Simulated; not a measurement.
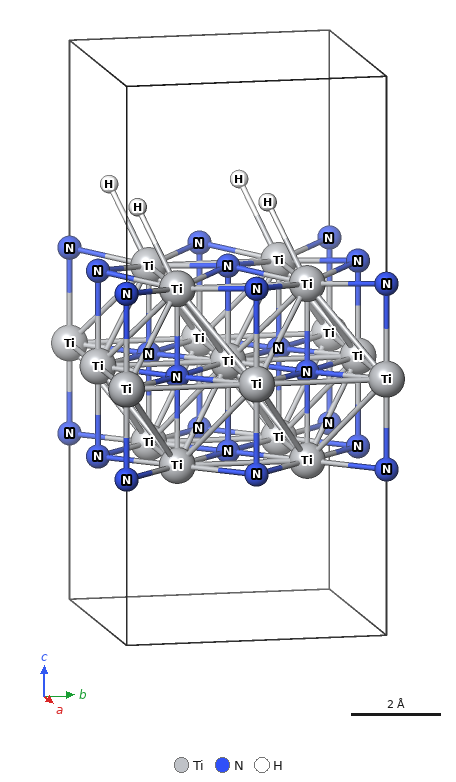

**Figure 1.** The structure as given in the input (ball-and-stick view of the 2 × 2 repeat of the cell, with the vacuum cut short, seen slightly off an axis). An atom can appear more than once, as a periodic image.

## Ti₃HN₃: geometry relaxation (part 1 of 2)

The run: geometry relaxation of Ti₃HN₃ (slab, 7 atoms in the cell). Method and program: DFT PBE, scalar-relativistic, plane waves, PAW, PAW set soft_1, no spin polarisation.

The structure derives from an entry of the Crystallography Open Database. The input holds or restrains some coordinates. Forces given for the steps count only the free coordinates.

## Input file
```yaml
crystal:
  lattice:
    - [3.0028555063, 0.0, 0.0]
    - [0.0, 3.0028555063, 0.0]
    - [0.0, 0.0, 19.7584944394]
  atoms:
    - { symbol: Ti, position: [0.5, 0.5, 0.2024445745] }
    - { symbol: "N", position: [0.0, 0.0, 0.2024445745] }
    - { symbol: Ti, position: [0.0, 0.0, 0.3072496205] }
    - { symbol: "N", position: [0.5, 0.5, 0.3055678855] }
    - { symbol: Ti, position: [0.5, 0.5, 0.4076776406] }
    - { symbol: "N", position: [0.0, 0.0, 0.4179718482] }
    - { symbol: H, position: [0.25, 0.25, 0.4970298704] }
basis:
  ecutwfc: 420
kpoints:
  mp_grid: { grid: [9, 9, 1] }
hamiltonian:
  xc: pbe
  pseudopotentials: { kind: paw, paw: { folder: soft_1 } }
scf:
  occupations: { method: gaussian, width: 0.1 }
output:
  forces: true
  eigenvalues: true
  write_density: true
  write_potential: true
  elf: true
  volumetric_format: npy
relax:
  adjacent_minimum: "off"
  f_tol: 0.025
  max_steps: 16
  constraints: [{ sites: [0, 1, 2, 3, 4, 5] }, { sites: [6], fix: xy }]
efield:
  axis: 3
  dipole_correction: true
  ramp_width: 0.04
```

Machine: 2 threads of Intel Xeon (Sapphire Rapids), 32 GiB of memory available, shared host.

Run as:
```bash
dft run input.yaml --threads 2 --pin off --max-ram 6144MiB --backend cpu --events-out ev --progress --plain --runs-dir out
```

## Log
```
Engine: dft, x86_64-unknown-linux-gnu
Pseudopotentials: kind: paw
Pseudopotential: Ti, paw, valence charge 12, recommended cutoff 420 eV (normal), [file]
Pseudopotential: N, paw, valence charge 5, recommended cutoff 420 eV (normal), [file]
Pseudopotential: H, paw, valence charge 1, recommended cutoff 420 eV (normal), [file]
Functional definition: PBE
  parameter kappa = 0.804
  parameter beta = 0.06672455060314922
  exchange = pbe_x(kappa = kappa, mu = beta*pi^2/3)
  correlation = pbe_c(beta = beta)
Crystal: 7 atoms, lattice volume = 178.165 Å³
Basis set: ecut = 420 eV, 3379 PW (Γ), exchange–correlation on 48×48×270 points (8 copies of the dense FFT grid, shifted against one another)
Bands: 33, of which v1, the nominal top of the filled ones, is band 26 counted from 1 (25 counted from 0)
Symmetry: 2 space group operations
Space group: Cm (ITA 8), of the structure as read, at distance tolerance 5.6e-5 Å
k-points: 25 of 81 (time reversal used)
Non-local potential: Ti, projectors of the file, l = 0: 3, l = 1: 2, l = 2: 3, l = 3: 1
Non-local potential: N, projectors of the file, l = 0: 2, l = 1: 2, l = 2: 1
Non-local potential: H, projectors of the file, l = 0: 2, l = 1: 1
PAW form: soft (Blöchl's): semilocal exchange-correlation on the pseudo side does not see the compensation charge
PAW one-centre angular grid: Ti, 590 points (default); XC on 64 Gauss nodes
PAW one-centre angular grid: N, 110 points (default); XC on 64 Gauss nodes
PAW one-centre angular grid: H, 110 points (default); XC on 64 Gauss nodes
Initial density: superposition of atomic densities (neutral atoms: chi_scale 0, normalization atom)
Initial wavefunctions: pseudopotential atomic-orbital guess
Functional: x = pbe(κ = 0.804, μ = 0.2195149727645171), c = pbe(β = 0.06672455060314922)
SCF iter   1: F=—  HF=-8682.381513 eV  |F-HF|=—  |Δ(HF+E_count)|=         —  Δρ=1.18e-1  dr2=3.86e1  ethr=3.10e-3  p=-0.000 e·Å  D=-1.79e-6 V/Å  ΔV_dip=0.00 eV  dr2_dipole=1.39e0  V_vac-E_F(+/−)=7.92/7.92 eV  ⟨swp⟩=7.4  Hψ=4217  notcnv=0
efield: sawtooth ramp at fractional position 0.8297 (placed from the atoms, in the widest stretch of the axis that holds none; the zero of the levels goes with the place), width 0.0400; the density the first Hamiltonian is built on has a dipole p = -0.000 e·Å; the dipole correction subtracts the counter field D = -1.79e-6 V/Å, which shifts the + side's vacuum level by +0.00 eV against the − side's; the planar-averaged density in the ramp window peaks in size at 2.2e-6 e/Å³
preconditioner: auto → LDOS  [metal: Δε(μ)=0.021 eV  Ē_g=10.107 eV  σ=0.100 eV  W_gap=0.12  n_scr=32 (ndim 8)  ℏωp=14.7 eV  f_vac=0.548  D(μ)=3.03/eV (n_scr^D=10)  β→1.0]
SCF iter   2: F=—  HF=-8684.193669 eV  |F-HF|=—  |Δ(HF+E_count)|=    1.81e0  Δρ=1.64e-1  dr2=1.16e2  ethr=3.10e-3  p=-0.430 e·Å  D=-4.36e-1 V/Å  ΔV_dip=8.62 eV  dr2_dipole=4.43e1  V_vac-E_F(+/−)=7.56/-1.06 eV  ⟨swp⟩=11.2  Hψ=4292  notcnv=0  defer=34  recentre
SCF iter   3: F=—  HF=-8674.902590 eV  |F-HF|=—  |Δ(HF+E_count)|=    9.29e0  Δρ=3.62e-2  dr2=5.73e0  ethr=3.10e-3  p=-0.108 e·Å  D=-1.10e-1 V/Å  ΔV_dip=2.17 eV  dr2_dipole=4.46e-1  V_vac-E_F(+/−)=7.33/5.18 eV  ⟨swp⟩=7.0  Hψ=2872  notcnv=0  defer=51
SCF iter   4: F=—  HF=-8674.128699 eV  |F-HF|=—  |Δ(HF+E_count)|=   7.74e-1  Δρ=8.90e-3  dr2=4.89e-1  ethr=3.10e-3  p=-0.013 e·Å  D=-1.31e-2 V/Å  ΔV_dip=0.26 eV  dr2_dipole=2.25e-1  V_vac-E_F(+/−)=6.44/6.16 eV  ⟨swp⟩=5.4  Hψ=1795  notcnv=0  defer=43
SCF iter   5: F=—  HF=-8674.042813 eV  |F-HF|=—  |Δ(HF+E_count)|=   8.59e-2  Δρ=3.24e-3  dr2=1.29e-1  ethr=9.41e-4  p=-0.075 e·Å  D=-7.59e-2 V/Å  ΔV_dip=1.50 eV  dr2_dipole=9.27e-2  V_vac-E_F(+/−)=6.22/4.71 eV  ⟨swp⟩=3.6  Hψ=1394  notcnv=0  defer=31
SCF iter   6: F=—  HF=-8674.017268 eV  |F-HF|=—  |Δ(HF+E_count)|=   2.55e-2  Δρ=2.27e-3  dr2=3.03e-2  ethr=2.49e-4  p=-0.133 e·Å  D=-1.35e-1 V/Å  ΔV_dip=2.68 eV  dr2_dipole=1.58e-2  V_vac-E_F(+/−)=6.07/3.39 eV  ⟨swp⟩=3.3  Hψ=1245  notcnv=0  defer=31
SCF iter   7: F=—  HF=-8674.012372 eV  |F-HF|=—  |Δ(HF+E_count)|=   4.90e-3  Δρ=6.49e-4  dr2=1.21e-3  ethr=5.82e-5  p=-0.167 e·Å  D=-1.69e-1 V/Å  ΔV_dip=3.34 eV  dr2_dipole=3.01e-4  V_vac-E_F(+/−)=6.01/2.67 eV  ⟨swp⟩=2.3  Hψ=1158  notcnv=0  defer=28
SCF iter   8: F=—  HF=-8674.012608 eV  |F-HF|=—  |Δ(HF+E_count)|=   2.36e-4  Δρ=2.22e-4  dr2=4.11e-4  ethr=2.33e-6  p=-0.175 e·Å  D=-1.78e-1 V/Å  ΔV_dip=3.52 eV  dr2_dipole=1.65e-4  V_vac-E_F(+/−)=6.01/2.49 eV  ⟨swp⟩=3.8  Hψ=1702  notcnv=0  defer=28
SCF iter   9: F=—  HF=-8674.012558 eV  |F-HF|=—  |Δ(HF+E_count)|=   5.04e-5  Δρ=1.31e-4  dr2=1.61e-4  ethr=7.91e-7  p=-0.176 e·Å  D=-1.79e-1 V/Å  ΔV_dip=3.54 eV  dr2_dipole=7.36e-5  V_vac-E_F(+/−)=6.01/2.47 eV  ⟨swp⟩=1.5  Hψ=843  notcnv=0  defer=28
SCF iter  10: F=-8674.012577 eV  HF=-8674.012575 eV  |F-HF|=2.15e-6  |Δ(HF+E_count)|=   1.70e-5  Δρ=2.58e-5  dr2=1.22e-6  ethr=3.00e-8  p=-0.174 e·Å  D=-1.77e-1 V/Å  ΔV_dip=3.50 eV  dr2_dipole=8.71e-8  V_vac-E_F(+/−)=6.01/2.51 eV  ⟨swp⟩=27.4  Hψ=10926  notcnv=0
SCF 1 converged in 10 iterations: F = -8674.012577 eV  dr2 = 1.22e-6
  Residual-converged pass: ⟨swp⟩=1.1  Hψ=939  notcnv=0  max |occ|·‖R‖ = 7.1e-9 eV (tolerance 1.0e-8 eV)  dr2=1.22e-6  dr2_onsite=6.34e-8  max |Δocc| = 5.9e-11
  greatest PAW one-centre occupation: 0.999 electrons in one spin orbital (limit 2), on the Ti atom at site 4 (counted from 0), in its partial waves of l = 0
relax step   1: F+E_penalty+E_count = -8674.01257696 eV  Δ(F+E_penalty+E_count) = +0.000e0 eV  max|allowed force component| = 6.819e-1 eV/Å  Δτ_max = 0.0000 Å  (10 SCF iters, dr2 threshold 1.56e-5 eV, accepted)
Initial density: handed on by an earlier stage of this run
Initial wavefunctions: those handed on with the density
iter 1 solved again at ethr=1.73e-4 eV; its pass at ethr=3.10e-3 eV (dr2=8.99e-2 eV) is discarded
SCF iter   1: F=—  HF=-8674.121320 eV  |F-HF|=—  |Δ(HF+E_count)|=         —  Δρ=5.58e-3  dr2=8.81e-2  ethr=1.73e-4  p=-0.174 e·Å  D=-1.77e-1 V/Å  ΔV_dip=3.50 eV  dr2_dipole=1.19e-2  V_vac-E_F(+/−)=6.00/2.50 eV  ⟨swp⟩=2.0  Hψ=2944  notcnv=0  defer=30
efield: sawtooth ramp at fractional position 0.8297 (handed on by an earlier solve), width 0.0400; the density the first Hamiltonian is built on has a dipole p = -0.174 e·Å; the dipole correction subtracts the counter field D = -1.77e-1 V/Å, which shifts the + side's vacuum level by +3.50 eV against the − side's; the planar-averaged density in the ramp window peaks in size at 3.5e-6 e/Å³
preconditioner: auto → LDOS  [metal: Δε(μ)=0.031 eV  Ē_g=7.907 eV  σ=0.100 eV  W_gap=0.17  n_scr=32 (ndim 8)  ℏωp=14.7 eV  f_vac=0.582  D(μ)=4.27/eV (n_scr^D=12)  β→1.0]
SCF iter   2: F=—  HF=-8674.107588 eV  |F-HF|=—  |Δ(HF+E_count)|=   1.37e-2  Δρ=1.73e-3  dr2=5.15e-3  ethr=1.70e-4  p=-0.158 e·Å  D=-1.61e-1 V/Å  ΔV_dip=3.17 eV  dr2_dipole=2.31e-4  V_vac-E_F(+/−)=5.70/2.52 eV  ⟨swp⟩=2.2  Hψ=1185  notcnv=0  defer=30
SCF iter   3: F=—  HF=-8674.107946 eV  |F-HF|=—  |Δ(HF+E_count)|=   3.58e-4  Δρ=1.12e-3  dr2=2.77e-3  ethr=9.91e-6  p=-0.155 e·Å  D=-1.58e-1 V/Å  ΔV_dip=3.11 eV  dr2_dipole=1.46e-4  V_vac-E_F(+/−)=5.64/2.53 eV  ⟨swp⟩=3.0  Hψ=1675  notcnv=0  defer=31
SCF iter   4: F=—  HF=-8674.107540 eV  |F-HF|=—  |Δ(HF+E_count)|=   4.06e-4  Δρ=2.26e-4  dr2=1.40e-4  ethr=5.32e-6  p=-0.153 e·Å  D=-1.56e-1 V/Å  ΔV_dip=3.07 eV  dr2_dipole=3.29e-7  V_vac-E_F(+/−)=5.61/2.53 eV  ⟨swp⟩=2.4  Hψ=1267  notcnv=0  defer=31
SCF iter   5: F=-8674.107545 eV  HF=-8674.107545 eV  |F-HF|=7.01e-7  |Δ(HF+E_count)|=   5.48e-6  Δρ=6.57e-5  dr2=6.44e-6  ethr=5.59e-8  p=-0.152 e·Å  D=-1.55e-1 V/Å  ΔV_dip=3.06 eV  dr2_dipole=5.50e-8  V_vac-E_F(+/−)=5.59/2.53 eV  ⟨swp⟩=19.8  Hψ=8938  notcnv=0
SCF 2 converged in 5 iterations: F = -8674.107545 eV  dr2 = 6.44e-6
relax step   2: F+E_penalty+E_count = -8674.10754455 eV  Δ(F+E_penalty+E_count) = -9.497e-2 eV  max|allowed force component| = 2.370e-1 eV/Å  Δτ_max = 0.1950 Å  (5 SCF iters, dr2 threshold 2.91e-5 eV, accepted)
SCF iter   1: F=—  HF=-8674.118634 eV  |F-HF|=—  |Δ(HF+E_count)|=         —  Δρ=2.55e-3  dr2=2.04e-2  ethr=2.46e-4  p=-0.152 e·Å  D=-1.55e-1 V/Å  ΔV_dip=3.06 eV  dr2_dipole=3.30e-3  V_vac-E_F(+/−)=5.58/2.53 eV  ⟨swp⟩=2.0  Hψ=1651  notcnv=0  defer=24
efield: sawtooth ramp at fractional position 0.8297 (handed on by an earlier solve), width 0.0400; the density the first Hamiltonian is built on has a dipole p = -0.152 e·Å; the dipole correction subtracts the counter field D = -1.55e-1 V/Å, which shifts the + side's vacuum level by +3.06 eV against the − side's; the planar-averaged density in the ramp window peaks in size at 5.7e-6 e/Å³
preconditioner: auto → LDOS  [metal: Δε(μ)=0.031 eV  Ē_g=7.948 eV  σ=0.100 eV  W_gap=0.17  n_scr=32 (ndim 8)  ℏωp=14.7 eV  f_vac=0.585  D(μ)=4.41/eV (n_scr^D=16)  β→1.0]
SCF iter   2: F=—  HF=-8674.115512 eV  |F-HF|=—  |Δ(HF+E_count)|=   3.12e-3  Δρ=7.91e-4  dr2=1.43e-3  ethr=3.93e-5  p=-0.145 e·Å  D=-1.48e-1 V/Å  ΔV_dip=2.92 eV  dr2_dipole=2.04e-4  V_vac-E_F(+/−)=5.45/2.53 eV  ⟨swp⟩=2.0  Hψ=1274  notcnv=0  defer=24
SCF iter   3: F=—  HF=-8674.115696 eV  |F-HF|=—  |Δ(HF+E_count)|=   1.85e-4  Δρ=5.56e-4  dr2=7.82e-4  ethr=2.74e-6  p=-0.144 e·Å  D=-1.46e-1 V/Å  ΔV_dip=2.89 eV  dr2_dipole=1.11e-4  V_vac-E_F(+/−)=5.42/2.53 eV  ⟨swp⟩=3.0  Hψ=1505  notcnv=0  defer=24
SCF iter   4: F=—  HF=-8674.115596 eV  |F-HF|=—  |Δ(HF+E_count)|=   9.98e-5  Δρ=1.53e-4  dr2=5.45e-5  ethr=1.50e-6  p=-0.143 e·Å  D=-1.45e-1 V/Å  ΔV_dip=2.87 eV  dr2_dipole=5.83e-6  V_vac-E_F(+/−)=5.40/2.53 eV  ⟨swp⟩=2.7  Hψ=1394  notcnv=0  defer=24
SCF iter   5: F=—  HF=-8674.115596 eV  |F-HF|=—  |Δ(HF+E_count)|=   3.68e-7  Δρ=3.97e-5  dr2=6.10e-6  ethr=1.05e-7  p=-0.143 e·Å  D=-1.45e-1 V/Å  ΔV_dip=2.86 eV  dr2_dipole=1.77e-6  V_vac-E_F(+/−)=5.40/2.53 eV  ⟨swp⟩=2.2  Hψ=1160  notcnv=0  defer=24
SCF iter   6: F=-8674.115596 eV  HF=-8674.115597 eV  |F-HF|=8.38e-7  |Δ(HF+E_count)|=   8.27e-7  Δρ=1.33e-5  dr2=1.08e-6  ethr=6.75e-9  p=-0.143 e·Å  D=-1.45e-1 V/Å  ΔV_dip=2.86 eV  dr2_dipole=2.96e-7  V_vac-E_F(+/−)=5.40/2.53 eV  ⟨swp⟩=18.5  Hψ=7844  notcnv=0
SCF 3 converged in 6 iterations: F = -8674.115596 eV  dr2 = 1.08e-6
  Residual-converged pass: ⟨swp⟩=1.0  Hψ=925  notcnv=0  max |occ|·‖R‖ = 7.1e-9 eV (tolerance 1.0e-8 eV)  dr2=1.08e-6  dr2_onsite=2.03e-8  max |Δocc| = 8.8e-11
relax step   3: F+E_penalty+E_count = -8674.11559598 eV  Δ(F+E_penalty+E_count) = -8.051e-3 eV  max|allowed force component| = 3.068e-2 eV/Å  Δτ_max = 0.0743 Å  (6 SCF iters, dr2 threshold 3.51e-6 eV, accepted)
SCF iter   1: F=—  HF=-8674.115630 eV  |F-HF|=—  |Δ(HF+E_count)|=         —  Δρ=2.77e-4  dr2=2.49e-4  ethr=3.98e-6  p=-0.143 e·Å  D=-1.45e-1 V/Å  ΔV_dip=2.86 eV  dr2_dipole=3.66e-5  V_vac-E_F(+/−)=5.40/2.53 eV  ⟨swp⟩=2.0  Hψ=1467  notcnv=0
efield: sawtooth ramp at fractional position 0.8297 (handed on by an earlier solve), width 0.0400; the density the first Hamiltonian is built on has a dipole p = -0.143 e·Å; the dipole correction subtracts the counter field D = -1.45e-1 V/Å, which shifts the + side's vacuum level by +2.86 eV against the − side's; the planar-averaged density in the ramp window peaks in size at 6.0e-6 e/Å³
preconditioner: auto → LDOS  [metal: Δε(μ)=0.013 eV  Ē_g=7.966 eV  σ=0.100 eV  W_gap=0.07  n_scr=32 (ndim 8)  ℏωp=14.7 eV  f_vac=0.585  D(μ)=4.42/eV (n_scr^D=24)  β→1.0]
SCF iter   2: F=—  HF=-8674.115594 eV  |F-HF|=—  |Δ(HF+E_count)|=   3.58e-5  Δρ=8.59e-5  dr2=1.66e-5  ethr=4.79e-7  p=-0.143 e·Å  D=-1.46e-1 V/Å  ΔV_dip=2.88 eV  dr2_dipole=2.67e-6  V_vac-E_F(+/−)=5.41/2.53 eV  ⟨swp⟩=2.0  Hψ=1263  notcnv=0
SCF iter   3: F=—  HF=-8674.115715 eV  |F-HF|=—  |Δ(HF+E_count)|=   1.21e-4  Δρ=5.99e-5  dr2=9.38e-6  ethr=3.20e-8  p=-0.144 e·Å  D=-1.46e-1 V/Å  ΔV_dip=2.88 eV  dr2_dipole=1.22e-6  V_vac-E_F(+/−)=5.41/2.53 eV  ⟨swp⟩=3.0  Hψ=1531  notcnv=0
SCF iter   4: F=—  HF=-8674.115715 eV  |F-HF|=—  |Δ(HF+E_count)|=   7.52e-7  Δρ=1.66e-5  dr2=6.14e-7  ethr=1.80e-8  p=-0.144 e·Å  D=-1.46e-1 V/Å  ΔV_dip=2.88 eV  dr2_dipole=5.35e-8  V_vac-E_F(+/−)=5.41/2.53 eV  ⟨swp⟩=2.5  Hψ=1314  notcnv=0
SCF iter   5: F=-8674.115715 eV  HF=-8674.115715 eV  |F-HF|=1.57e-8  |Δ(HF+E_count)|=   1.38e-7  Δρ=4.54e-6  dr2=6.85e-8  ethr=1.92e-10  p=-0.144 e·Å  D=-1.46e-1 V/Å  ΔV_dip=2.88 eV  dr2_dipole=1.79e-8  V_vac-E_F(+/−)=5.42/2.53 eV  ⟨swp⟩=15.1  Hψ=6963  notcnv=0
SCF 4 converged in 5 iterations: F = -8674.115715 eV  dr2 = 6.85e-8
relax step   4: F+E_penalty+E_count = -8674.11571471 eV  Δ(F+E_penalty+E_count) = -1.187e-4 eV  max|allowed force component| = 8.808e-4 eV/Å  Δτ_max = 0.0075 Å  (5 SCF iters, accepted)
```

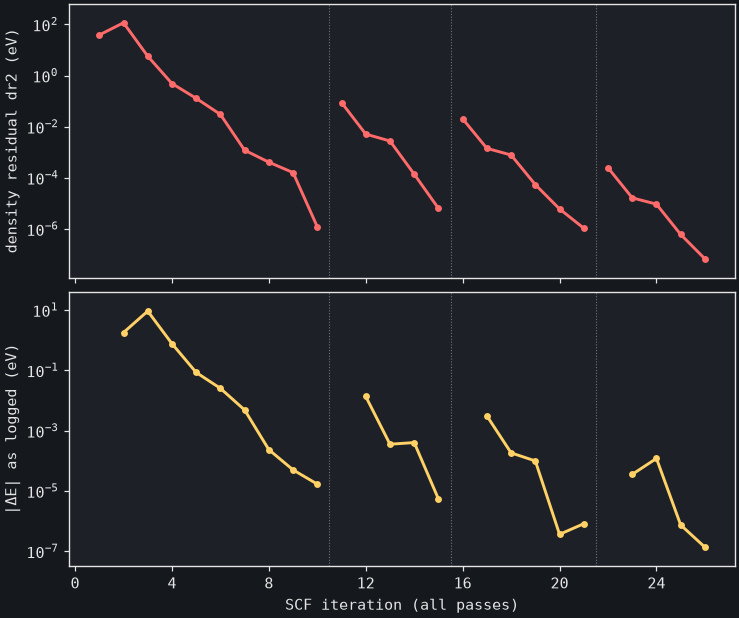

**Figure 2.** Convergence of the self-consistent field: density residual dr2 and size of the energy change against the SCF iteration. The dotted lines part the SCF passes of the relaxation: geometry steps, rejected trials and re-solves on a re-selected basis. The passes take 10, 5, 6 and 5 iterations.
